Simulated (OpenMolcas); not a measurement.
## Run report: Ni⁴⁺, multiconfigurational calculation

System: Ni⁴⁺, among 6 point charges of −1.5 e at 1.71 Å, octahedron (Oh), whose field is part of the energies.
Method: state-averaged SS-CASPT2, IPEA shift 0.25, imaginary shift 0.1 hartree, closed shells 3s 3p correlated, active space 6 electrons in the shell 3d, basis ANO-RCC-VDZP, DKH2 scalar Hamiltonian, spin-orbit coupling by RASSI with atomic mean-field integrals (OpenMolcas).

## Input file
```
&GATEWAY
Coord
1

Ni 0.0 0.0 0.0
Basis=ANO-RCC-VDZP
Group=XYZ
NoMove
AngMom=0.0 0.0 0.0
AMFI
XField
3 Angstrom 0
1.710000 0.000000 0.000000 -1.500000
0.000000 1.710000 0.000000 -1.500000
0.000000 0.000000 1.710000 -1.500000
&SEWARD
&RASSCF
FileOrb=start.orb
Symmetry=1
Spin=5
nActEl=6 0 0
Inactive=3 6
Ras2=5 0
CIRoot=5 5 1
SDav=5
CIMx=300
Iter=120 100
PrWF=0.3
OrbListing=Nothing
MaxOrb=0
>>> COPY $Project.JobIph JOB001
&RASSCF
FileOrb=start.orb
Symmetry=1
Spin=3
nActEl=6 0 0
Inactive=3 6
Ras2=5 0
CIRoot=45 45 1
SDav=45
CIMx=300
Iter=120 100
PrWF=0.3
OrbListing=Nothing
MaxOrb=0
>>> COPY $Project.JobIph JOB002
&RASSCF
FileOrb=start.orb
Symmetry=1
Spin=1
nActEl=6 0 0
Inactive=3 6
Ras2=5 0
CIRoot=50 50 1
SDav=50
CIMx=300
Iter=120 100
PrWF=0.3
OrbListing=Nothing
MaxOrb=0
>>> COPY $Project.JobIph JOB003
&RASSI
NrOfJobIphs=3 5 45 50
1 2 3 4 5
1 2 3 4 5 6 7 8 9 10 11 12 13 14 15 16 17 18 19 20 21 22 23 24 25 26 27
28 29 30 31 32 33 34 35 36 37 38 39 40 41 42 43 44 45
1 2 3 4 5 6 7 8 9 10 11 12 13 14 15 16 17 18 19 20 21 22 23 24 25 26 27
28 29 30 31 32 33 34 35 36 37 38 39 40 41 42 43 44 45 46 47 48 49 50
IphNames
JOB001
JOB002
JOB003
EJob
SpinOrbit
DIPRint=1.0
SOCoupling=1000.0
Subsets=2
Property=9
'ANGMOM' 1 'ANGMOM' 2 'ANGMOM' 3 'MLTPL  1' 1 'MLTPL  1' 2 'MLTPL  1' 3
'AMFI' 1 'AMFI' 2 'AMFI' 3
SOProperty=3
'ANGMOM' 1 'ANGMOM' 2 'ANGMOM' 3
>>> COPY JOB001 $Project.JobIph
&CASPT2
Multistate=5 1 2 3 4 5
NoMult
Frozen=2 3
IPEA=0.25
Imaginary=0.1
MaxIter=60
WThr=0.0 0.3 0.05
PrWF=0.5
NoMix
>>> COPY JOB002 $Project.JobIph
&CASPT2
Multistate=45 1 2 3 4 5 6 7 8 9 10 11 12 13 14 15 16 17 18 19 20 21 22
23 24 25 26 27 28 29 30 31 32 33 34 35 36 37 38 39 40 41 42 43 44 45
NoMult
Frozen=2 3
IPEA=0.25
Imaginary=0.1
MaxIter=60
WThr=0.0 0.3 0.05
PrWF=0.5
NoMix
>>> COPY JOB003 $Project.JobIph
&CASPT2
Multistate=50 1 2 3 4 5 6 7 8 9 10 11 12 13 14 15 16 17 18 19 20 21 22
23 24 25 26 27 28 29 30 31 32 33 34 35 36 37 38 39 40 41 42 43 44 45 46
47 48 49 50
NoMult
Frozen=2 3
IPEA=0.25
Imaginary=0.1
MaxIter=60
WThr=0.0 0.3 0.05
PrWF=0.5
NoMix
```

The file start.orb holds starting orbitals from an earlier step. A driver script formed the levels outside the program, from RASSI's spin-orbit matrix and the CASPT2 energies (for multi-state variants, the effective Hamiltonian), averaged over the components of each term or state. The log and the time are those of the CASPT2 step.

Hardware: 1 thread of Arm Neoverse V1, 24 GiB of memory available, shared host.

Command:
```bash
OMP_NUM_THREADS=1 MOLCAS_MEM=1689 MOLCAS_PROJECT=a pymolcas a.inp > a.log  # once for each step of the input, in one work folder
```

## Output (extracts)
```
--- CASPT2 ---
Orbital specifications:
      -----------------------

      Symmetry species                           1   2
                                                ag  au
      Frozen orbitals                            2   3
      Inactive orbitals                          1   3
      Active orbitals                            5   0
      Secondary orbitals                         7  13
      Deleted orbitals                           0   0
      Number of basis functions                 15  19
Type of calculation                        SS-CASPT2
      Fock operator                              state-specific
      IPEA shift                                 0.25
      Real shift                                 0.00
      Imaginary shift                            0.10
      The input orbitals will be transformed to quasi-canonical
Reference energy:       -1526.1518847191
      E2 (Non-variational):      -0.2965843546
      Shift correction:          -0.0000531885
      E2 (Variational):          -0.2966375431
      Total energy:           -1526.4485222622
      Residual norm:              0.0000004548
      Reference weight:           0.96458
      Contributions to the CASPT2 correlation energy
      Active & Virtual Only:         -0.0855822590
      One Inactive Excited:          -0.1475093883
      Two Inactive Excited:          -0.0634927073
Reference energy:       -1526.1518847191
      E2 (Non-variational):      -0.2965845998
      Shift correction:          -0.0000532233
      E2 (Variational):          -0.2966378231
      Total energy:           -1526.4485225422
      Residual norm:              0.0000004655
      Reference weight:           0.96458
      Contributions to the CASPT2 correlation energy
      Active & Virtual Only:         -0.0855831265
      One Inactive Excited:          -0.1475088034
      Two Inactive Excited:          -0.0634926699
::    CASPT2 Root  1     Total energy:  -1526.44852226
::    CASPT2 Root  2     Total energy:  -1526.44852254
::    CASPT2 Root  3     Total energy:  -1526.44852340
::    CASPT2 Root  4     Total energy:  -1526.42996699
::    CASPT2 Root  5     Total energy:  -1526.42997116
--- CASPT2 ---
Orbital specifications:
      -----------------------

      Symmetry species                           1   2
                                                ag  au
      Frozen orbitals                            2   3
      Inactive orbitals                          1   3
      Active orbitals                            5   0
      Secondary orbitals                         7  13
      Deleted orbitals                           0   0
      Number of basis functions                 15  19
Type of calculation                        SS-CASPT2
      Fock operator                              state-specific
      IPEA shift                                 0.25
      Real shift                                 0.00
      Imaginary shift                            0.10
      The input orbitals will be transformed to quasi-canonical
Reference energy:       -1526.0249303865
      E2 (Non-variational):      -0.3000086586
      Shift correction:          -0.0000519998
      E2 (Variational):          -0.3000606584
      Total energy:           -1526.3249910449
      Residual norm:              0.0000001499
      Reference weight:           0.96455
      Contributions to the CASPT2 correlation energy
      Active & Virtual Only:         -0.0851760899
      One Inactive Excited:          -0.1546171086
      Two Inactive Excited:          -0.0602154601
Reference energy:       -1526.0249303865
      E2 (Non-variational):      -0.3010686845
      Shift correction:          -0.0000526588
      E2 (Variational):          -0.3011213433
      Total energy:           -1526.3260517298
      Residual norm:              0.0000001263
      Reference weight:           0.96427
      Contributions to the CASPT2 correlation energy
      Active & Virtual Only:         -0.0855489824
      One Inactive Excited:          -0.1551577825
      Two Inactive Excited:          -0.0603619196
::    CASPT2 Root  1     Total energy:  -1526.32499104
::    CASPT2 Root  2     Total energy:  -1526.32605173
::    CASPT2 Root  3     Total energy:  -1526.32603547
::    CASPT2 Root  4     Total energy:  -1526.32041983
::    CASPT2 Root  5     Total energy:  -1526.31919497
::    CASPT2 Root  6     Total energy:  -1526.31919296
::    CASPT2 Root  7     Total energy:  -1526.31610777
::    CASPT2 Root  8     Total energy:  -1526.31662778
::    CASPT2 Root  9     Total energy:  -1526.31650206
::    CASPT2 Root 10     Total energy:  -1526.30832510
::    CASPT2 Root 11     Total energy:  -1526.30824745
::    CASPT2 Root 12     Total energy:  -1526.31464594
::    CASPT2 Root 13     Total energy:  -1526.31461524
::    CASPT2 Root 14     Total energy:  -1526.31455172
::    CASPT2 Root 15     Total energy:  -1526.30350833
::    CASPT2 Root 16     Total energy:  -1526.30351805
::    CASPT2 Root 17     Total energy:  -1526.30341158
::    CASPT2 Root 18     Total energy:  -1526.29980711
::    CASPT2 Root 19     Total energy:  -1526.29558417
::    CASPT2 Root 20     Total energy:  -1526.29557290
::    CASPT2 Root 21     Total energy:  -1526.29498239
::    CASPT2 Root 22     Total energy:  -1526.29222081
::    CASPT2 Root 23     Total energy:  -1526.29226073
::    CASPT2 Root 24     Total energy:  -1526.29228484
::    CASPT2 Root 25     Total energy:  -1526.28173392
::    CASPT2 Root 26     Total energy:  -1526.28172589
::    CASPT2 Root 27     Total energy:  -1526.27428857
::    CASPT2 Root 28     Total energy:  -1526.27206034
::    CASPT2 Root 29     Total energy:  -1526.27208470
::    CASPT2 Root 30     Total energy:  -1526.27219314
--- CASPT2 ---
Orbital specifications:
      -----------------------

      Symmetry species                           1   2
                                                ag  au
      Frozen orbitals                            2   3
      Inactive orbitals                          1   3
      Active orbitals                            5   0
      Secondary orbitals                         7  13
      Deleted orbitals                           0   0
      Number of basis functions                 15  19
Type of calculation                        SS-CASPT2
      Fock operator                              state-specific
      IPEA shift                                 0.25
      Real shift                                 0.00
      Imaginary shift                            0.10
      The input orbitals will be transformed to quasi-canonical
Reference energy:       -1525.9705319751
      E2 (Non-variational):      -0.2959788788
      Shift correction:          -0.0000474965
      E2 (Variational):          -0.2960263752
      Total energy:           -1526.2665583503
      Residual norm:              0.0000000356
      Reference weight:           0.96609
      Contributions to the CASPT2 correlation energy
      Active & Virtual Only:         -0.0841627148
      One Inactive Excited:          -0.1511527322
      Two Inactive Excited:          -0.0606634318
Reference energy:       -1525.9620706273
      E2 (Non-variational):      -0.3002232600
      Shift correction:          -0.0000513585
      E2 (Variational):          -0.3002746184
      Total energy:           -1526.2623452458
      Residual norm:              0.0000000807
      Reference weight:           0.96469
      Contributions to the CASPT2 correlation energy
      Active & Virtual Only:         -0.0847388888
      One Inactive Excited:          -0.1573636730
      Two Inactive Excited:          -0.0581206982
::    CASPT2 Root  1     Total energy:  -1526.26655835
::    CASPT2 Root  2     Total energy:  -1526.26234525
::    CASPT2 Root  3     Total energy:  -1526.26070402
::    CASPT2 Root  4     Total energy:  -1526.26271396
::    CASPT2 Root  5     Total energy:  -1526.25426021
::    CASPT2 Root  6     Total energy:  -1526.25423945
::    CASPT2 Root  7     Total energy:  -1526.25441764
::    CASPT2 Root  8     Total energy:  -1526.24791359
::    CASPT2 Root  9     Total energy:  -1526.24794589
::    CASPT2 Root 10     Total energy:  -1526.24241562
::    CASPT2 Root 11     Total energy:  -1526.24882746
::    CASPT2 Root 12     Total energy:  -1526.24056995
::    CASPT2 Root 13     Total energy:  -1526.24078584
::    CASPT2 Root 14     Total energy:  -1526.24079204
::    CASPT2 Root 15     Total energy:  -1526.24388502
::    CASPT2 Root 16     Total energy:  -1526.24386264
::    CASPT2 Root 17     Total energy:  -1526.24430183
::    CASPT2 Root 18     Total energy:  -1526.23462795
::    CASPT2 Root 19     Total energy:  -1526.23435744
::    CASPT2 Root 20     Total energy:  -1526.22850580
::    CASPT2 Root 21     Total energy:  -1526.22850158
::    CASPT2 Root 22     Total energy:  -1526.22849834
::    CASPT2 Root 23     Total energy:  -1526.21486286
::    CASPT2 Root 24     Total energy:  -1526.22115007
::    CASPT2 Root 25     Total energy:  -1526.22113322
::    CASPT2 Root 26     Total energy:  -1526.22103988
::    CASPT2 Root 27     Total energy:  -1526.20306671
::    CASPT2 Root 28     Total energy:  -1526.20304771
::    CASPT2 Root 29     Total energy:  -1526.17092443
::    CASPT2 Root 30     Total energy:  -1526.16654885
```

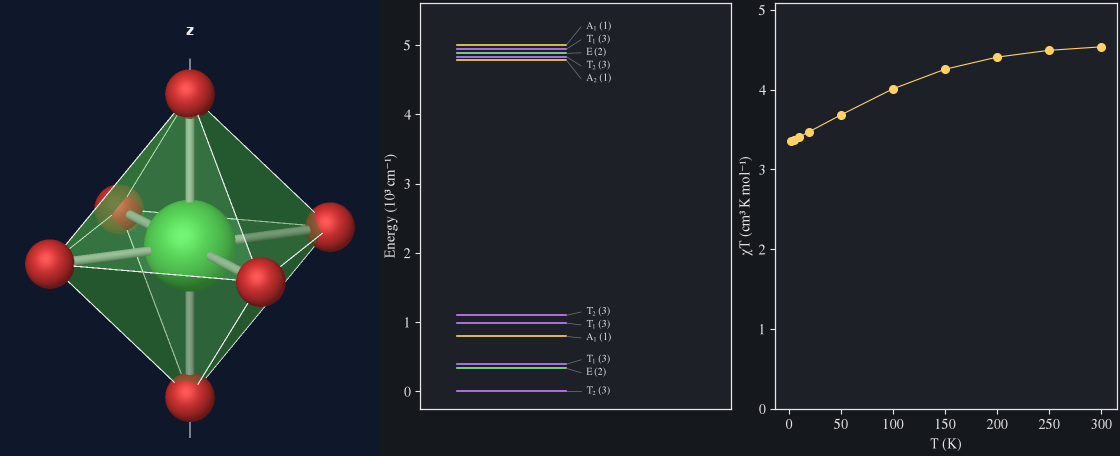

Figure 1. Ni⁴⁺ (3d⁶) among 6 point charges of −1.5 e at 1.71 Å, arranged as: octahedron (Oh), with its levels and susceptibility. Labels give the representation in O, Td, D4 or D3 as the site allows (double group for half-integer spin) where it could be assigned and, in brackets, the degeneracy; spin-free states, where drawn, share the zero of the spin-orbit levels. Powder susceptibility by Van Vleck's formula. The ground level is T₂, 3-fold degenerate, 100 % from states of spin multiplicity 5. The next level lies at 333 cm⁻¹ (E). χT is 3.35 cm³ K mol⁻¹ at 2 K and 4.54 at 300 K, an effective moment of 6.03 μB.

## Key numbers

| quantity | value |
| --- | --- |
| outcome | converged; degenerate states are split by up to 441 cm⁻¹ |
| energy of the lowest spin-free term | −1526.44852 hartree |
| energy of the lowest spin-orbit level | −1526.45201 hartree |
| CASPT2 correlation energy | −0.2966 hartree |
| largest spread among components of a term | 441.1 cm⁻¹ |
| lowest reference weight | 0.955 |
| wall time | 6.3 s |

## Remarks

The components of ¹T1, which symmetry makes degenerate, are split by 441 cm⁻¹ in CASPT2, and those of 14 more by over 50 cm⁻¹. This is an artefact; the levels of such states rest on averages and are uncertain by about as much. To bear in mind: point charges lack covalency, field too small at true ligand charges; small active space favours high spin, ground spin may be wrong.
